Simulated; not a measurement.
# SiH3Br (singlet): wave-function methods side by side at distance Br1–H2 along a hydrogen transfer = 2.073 Å, cc-pVDZ, part 2 of 2

Gaussian basis; cc-pVDZ, core rule «outside noble gas», up to 19 orbitals frozen. The steps go on from the part before.

### Step 8. CCSDT(Q) on UHF

in.yaml reads:

```yaml
crystal:
  periodic: [false, false, false]
  atoms:
    - {symbol: Br, position_ang: [-1.012047, 0.015876, 0.000000]}
    - {symbol: H, position_ang: [1.060953, 0.015876, 0.000000]}
    - {symbol: Si, position_ang: [2.609953, 0.015876, 0.000000]}
    - {symbol: H, position_ang: [3.222133, -0.858408, 1.090012]}
    - {symbol: H, position_ang: [3.222133, -0.858408, -1.090012]}
basis:
  gaussian: {orbitals: cc-pVDZ}
magnetization: {spin_polarized: true, initial_magnetization: 0}
correlation: {method: ccsdt_q, electrons: outside_noble_gas}
```

Command:

```
$ dft run in.yaml --threads 1 --pin off --events-out ev --progress --plain --max-ram 2393MiB
```

The log of the run, cut to the lines that bear on the results:

```text
Functional definition: HF
  name "HF"
  cite "Fock, Z. Phys. 61, 126 (1930) doi:10.1007/BF01340294"
  parent pbe
[...]
1135 factors; integrals over basis functions are off by at most 2.2e-7 eV
[...]
mean field -77905.52558867 eV, -2862.9752591218 hartree, gradient 2.1e-6 eV, S^2 0.952137; 16 other end points of the search recorded, 0 dependent functions left out
determinant -77905.52558867 eV, -2862.9752591218 hartree, with singles and doubles -77911.99228797 eV, -2863.2129059379 hartree
determinant -77904.91066848 eV, -2862.9526612217 hartree, with singles and doubles -77911.31185844 eV, -2863.1879006139 hartree
determinant -77904.90488245 eV, -2862.9524485888 hartree, with singles and doubles -77911.30163928 eV, -2863.1875250666 hartree
determinant -77904.10547382 eV, -2862.9230708638 hartree, with singles and doubles -77911.78761562 eV, -2863.2053843676 hartree
19 core orbitals not correlated: weight in the atoms' cores, before any rotation towards them, 1.000 or more for the frozen orbitals, at most 0.000 for the correlated occupied ones
reference -77905.52558867 eV, -2862.9752591218 hartree; 7, 7 occupied and 34, 34 virtual orbitals, 1135 factors
second order -5.34191268 eV of doubles, -0.00000000 eV of singles
cycle   1  -6.15214749 eV  change   -8.1e-1 eV  update   7.5e-2
[...]
cycle  10  -6.71578421 eV  change    2.7e-7 eV  update   1.8e-7
perturbative correction -0.04145040 eV, -0.0015232741 hartree
Total energy: -77912.28282328 eV, -2863.2235829135 hartree
```

Run time: 2.4 min. Hardware: 1 thread of AMD EPYC 7R43, shared host; peak memory 1.1 GiB.

From the report: ⟨S²⟩ of the determinant 0.952 (pure singlet: 0.00); correlation -6.7572 eV; T1 0.066; largest double amplitude 0.32. The determinant is far from a pure spin state, so its energy mixes those of several spin states (harmless only where they are near-degenerate, as at dissociation).

### Step 9. CASSCF and MRCISD+Q, 2 electrons in 2 orbitals

in.yaml: that of step 8 with these lines changed.

```diff
@@ -10,3 +10,2 @@
   gaussian: {orbitals: cc-pVDZ}
-magnetization: {spin_polarized: true, initial_magnetization: 0}
-correlation: {method: ccsdt_q, electrons: outside_noble_gas}
+correlation: {method: fic_mrcisd_q, electrons: outside_noble_gas, active_space: {window: {electrons: 2, orbitals: 2}}}
```

Launched as before.

The log of the run, cut to the lines that bear on the results:

```text
Functional definition: HF
  name "HF"
  cite "Fock, Z. Phys. 61, 126 (1930) doi:10.1007/BF01340294"
  parent pbe
[...]
627 factors; integrals over basis functions are off by at most 1.7e-3 eV
[...]
mean field -77904.10542286 eV, -2862.9230689907 hartree, gradient 3.0e-6 eV, S^2 0.000000; 0 other end points of the search recorded, 0 dependent functions left out; unrestricted orbitals would lower it
reference -77904.10542286 eV, -2862.9230689907 hartree; 26, 26 occupied and 34, 34 virtual orbitals, 627 factors
state -77905.55688186 eV, -2862.9764091254 hartree
contracted CI cycle   1: correlation 0.00000000 eV, 0.0000000000 hartree, residual 1.92e1 eV
contracted CI cycle   2: correlation -5.88823837 eV, -0.2163887688 hartree, residual 2.42e0 eV
contracted CI cycle   3: correlation -6.00422065 eV, -0.2206510391 hartree, residual 5.45e-1 eV
contracted CI cycle   4: correlation -6.00999863 eV, -0.2208633761 hartree, residual 1.33e-1 eV
contracted CI cycle   5: correlation -6.01040460 eV, -0.2208782952 hartree, residual 4.02e-2 eV
contracted CI cycle   6: correlation -6.01043992 eV, -0.2208795930 hartree, residual 1.24e-2 eV
contracted CI cycle   7: correlation -6.01044331 eV, -0.2208797177 hartree, residual 4.29e-3 eV
contracted CI cycle   8: correlation -6.01044380 eV, -0.2208797355 hartree, residual 1.81e-3 eV
state -77905.55688186 eV, -2862.9764091254 hartree; corrected -77912.23383205 eV, -2863.2217825189 hartree
Total energy: -77912.23383205 eV, -2863.2217825189 hartree
```

It took 2 s on 1 thread of AMD EPYC 7R43, shared host.

From the report: 4 determinants; active occupations 1.52, 0.48.

### Step 10. CASSCF and NEVPT2, 2 electrons in 2 orbitals

in.yaml: that of step 9 with these lines changed.

```diff
@@ -10,2 +10,2 @@
   gaussian: {orbitals: cc-pVDZ}
-correlation: {method: fic_mrcisd_q, electrons: outside_noble_gas, active_space: {window: {electrons: 2, orbitals: 2}}}
+correlation: {method: sc_nevpt2, electrons: outside_noble_gas, active_space: {window: {electrons: 2, orbitals: 2}}}
```

The command is unchanged.

The log of the run:

```text
Functional definition: HF
  name "HF"
  cite "Fock, Z. Phys. 61, 126 (1930) doi:10.1007/BF01340294"
  parent pbe
  exchange = exact_x
  correlation = 0
627 factors; integrals over basis functions are off by at most 1.7e-3 eV
mean field evaluation 1: about -77902.0371 eV, gradient 2.0e1 eV
mean field evaluation 2: about -77902.0382 eV, gradient 2.0e1 eV
mean field evaluation 4: about -77904.0614 eV, gradient 1.8e0 eV
mean field evaluation 8: about -77904.1051 eV, gradient 1.4e-1 eV
mean field -77904.10542286 eV, -2862.9230689907 hartree, gradient 3.0e-6 eV, S^2 0.000000; 0 other end points of the search recorded, 0 dependent functions left out; unrestricted orbitals would lower it
reference -77904.10542286 eV, -2862.9230689907 hartree; 26, 26 occupied and 34, 34 virtual orbitals, 627 factors
state -77905.55688186 eV, -2862.9764091254 hartree
state -77905.55688186 eV, -2862.9764091254 hartree; corrected -77911.10353563 eV, -2863.1802448915 hartree
Total energy: -77911.10353563 eV, -2863.1802448915 hartree
```

It took 1.8 s on 1 thread of AMD EPYC 7R43, shared host.

From the report: 4 determinants; active occupations 1.52, 0.48.

### Step 11. CASSCF and NEVPT2, 14 electrons in 11 orbitals

in.yaml: that of step 10 with these lines changed.

```diff
@@ -10,2 +10,2 @@
   gaussian: {orbitals: cc-pVDZ}
-correlation: {method: sc_nevpt2, electrons: outside_noble_gas, active_space: {window: {electrons: 2, orbitals: 2}}}
+correlation: {method: sc_nevpt2, electrons: outside_noble_gas, active_space: {window: {electrons: 14, orbitals: 11}, shells: [{species: Br, l: s, shell: 4}, {species: Br, l: p, shell: 4}, {species: H, l: s, shell: 1}, {species: Si, l: s, shell: 3}, {species: Si, l: p, shell: 3}]}}
```

Launched as before.

The log of the run:

```text
Functional definition: HF
  name "HF"
  cite "Fock, Z. Phys. 61, 126 (1930) doi:10.1007/BF01340294"
  parent pbe
  exchange = exact_x
  correlation = 0
1135 factors; integrals over basis functions are off by at most 2.2e-7 eV
mean field evaluation 1: about -77902.0368 eV, gradient 2.0e1 eV
mean field evaluation 2: about -77902.0382 eV, gradient 2.0e1 eV
mean field evaluation 4: about -77904.0618 eV, gradient 1.8e0 eV
mean field evaluation 8: about -77904.1051 eV, gradient 1.4e-1 eV
mean field -77904.10547382 eV, -2862.9230708638 hartree, gradient 3.2e-6 eV, S^2 0.000000; 0 other end points of the search recorded, 0 dependent functions left out; unrestricted orbitals would lower it
reference -77904.10547382 eV, -2862.9230708638 hartree; 26, 26 occupied and 34, 34 virtual orbitals, 1135 factors
state -77906.84558042 eV, -2863.0237679238 hartree
state -77906.84558042 eV, -2863.0237679238 hartree; corrected -77910.85419669 eV, -2863.1710818546 hartree
Total energy: -77910.85419669 eV, -2863.1710818546 hartree
Checks for a lower state left out: starts, orbital_swaps
```

Wall time 8 s (1 thread of AMD EPYC 7R43, shared host).

From the report: 54,692 determinants; active occupations 2.00, 2.00, 2.00, 1.98, 1.97, 1.97, 1.54, 0.47, 0.03, 0.03, 0.02.

### Step 12. How many determinants matter

Natural occupations of the CASSCF valence state about the gap (report; correlated orbitals 3 to 11): 1.999, 1.984, 1.974, 1.971, 1.537, 0.465, 0.026, 0.026, 0.018. The count of effectively unpaired electrons, Σ n²(2 − n)², is 1.03; a single determinant of this spin has 0.

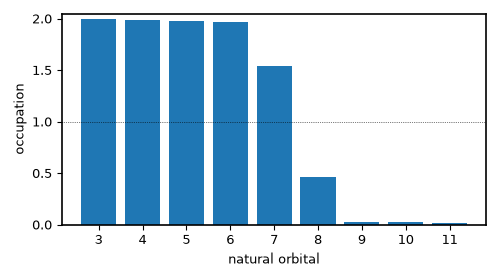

Natural occupations of the CASSCF valence state.

### Step 13. Misses and costs

No level here is safe as a reference; RCCSDT(Q) serves as a yardstick only. Rows without a time come out of other runs: HF, MP2 and CCSD of CCSD(T), CCSDT of CCSDT(Q), CASSCF and MRCISD of the multireference runs.

Differences are taken before rounding.

```csv
method,energy from the lowest RHF (meV),from RCCSDT(Q) (meV),time
RHF,0.0,+8202.1,
UHF,-1420.1,+6782.0,
RMP2,-6492.1,+1710.0,
UMP2,-6762.0,+1440.1,
CISD,-6746.4,+1455.7,1.6 s
RCCSD,-7688.6,+513.5,
UCCSD,-7897.4,+304.7,
RCCSD(T),-8129.3,+72.8,2.2 s
UCCSD(T),-8023.9,+178.1,20 s
BCCD(T),-8076.8,+125.3,2.2 s
RCCSDT,-8146.0,+56.1,
UCCSDT,-8136.0,+66.1,
RCCSDT(Q),-8202.1,0,15 s
UCCSDT(Q),-8177.4,+24.7,2.4 min
CASSCF pair,-1451.5,+6750.6,
NEVPT2 pair,-6998.1,+1204.0,1.8 s
MRCISD pair,-7461.9,+740.2,
MRCISD+Q pair,-8128.4,+73.7,2 s
CASSCF valence,-2740.2,+5461.9,
NEVPT2 valence,-6748.8,+1453.3,8 s
```

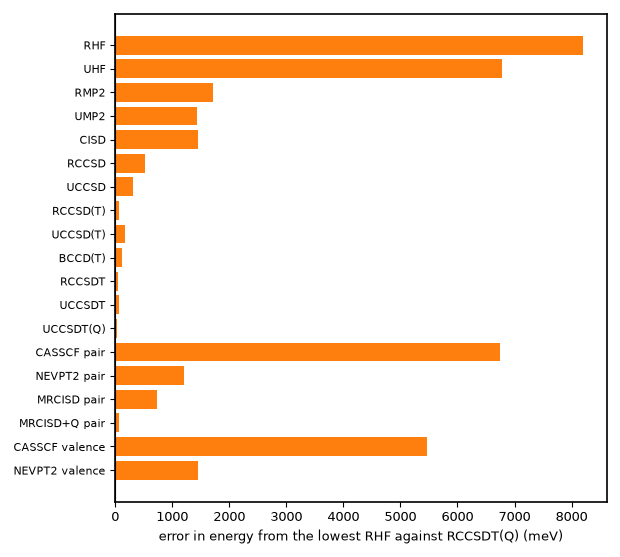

Error of each method against RCCSDT(Q).

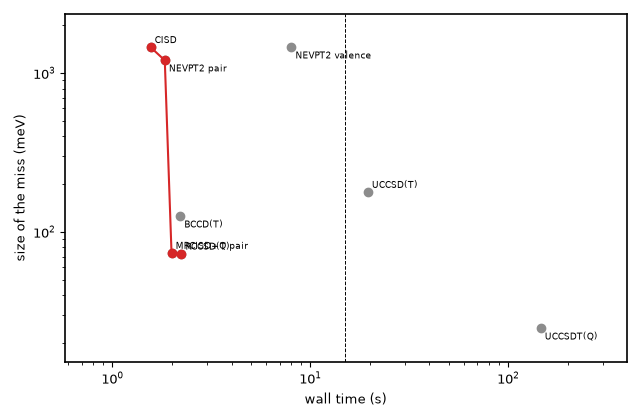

Miss against cost. Red marks the levels that no quicker level drawn beats (of those quicker than the yardstick), and the dashed line is the time of RCCSDT(Q). Times are from a shared host.

### Step 14. Results

This closing draws on all 2 parts.

```
                      quantity        value
RCCSDT(Q) below the RHF energy   -8.2021 eV
           RMP2 from RCCSDT(Q)  +1710.0 meV
           UMP2 from RCCSDT(Q)  +1440.1 meV
          RCCSD from RCCSDT(Q)   +513.5 meV
       RCCSD(T) from RCCSDT(Q)    +72.8 meV
       UCCSD(T) from RCCSDT(Q)   +178.1 meV
      UCCSDT(Q) from RCCSDT(Q)    +24.7 meV
    NEVPT2 pair from RCCSDT(Q)  +1204.0 meV
  MRCISD+Q pair from RCCSDT(Q)    +73.7 meV
 NEVPT2 valence from RCCSDT(Q)  +1453.3 meV
                 T1 diagnostic        0.054
effectively unpaired electrons         1.03
```

In words: RCCSD(T) misses by +72.8 meV, 0.9 % of the correlation energy. CCSD(T) misses by +72.8 meV on the restricted determinant and by +178.1 meV on the unrestricted one; the two need not hold the same state or core. With 1.0 effectively unpaired electrons against 0 the state is strongly multireference. Warnings: restricted reference is unstable; spin contamination; large T1 diagnostic.
